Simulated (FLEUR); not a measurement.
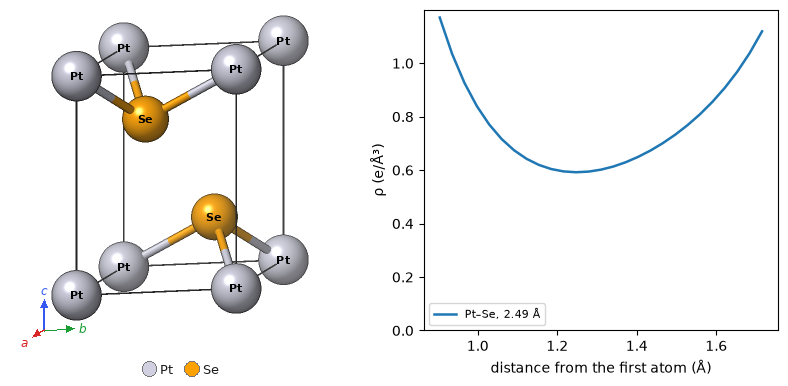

The picture shows: PtSe2. Total electron density along straight lines between neighbouring atoms. The curves leave out the atomic cores. The structure is drawn too.

Space group P-3m1.

The calculation used FLEUR MaX-R8.1 (later development tree), FLEUR Kohn-Sham DFT of a periodic cell, PBE, all-electron.

> What can be read from the curves?

Pt–Se (2.49 Å): ρ at the midpoint is about 0.59 e/Å³.

Timing: the PBE band structure behind this (3 atoms in its input) needed 2.1 min of wall time on one thread of Arm Neoverse V2. The host was shared with other jobs.
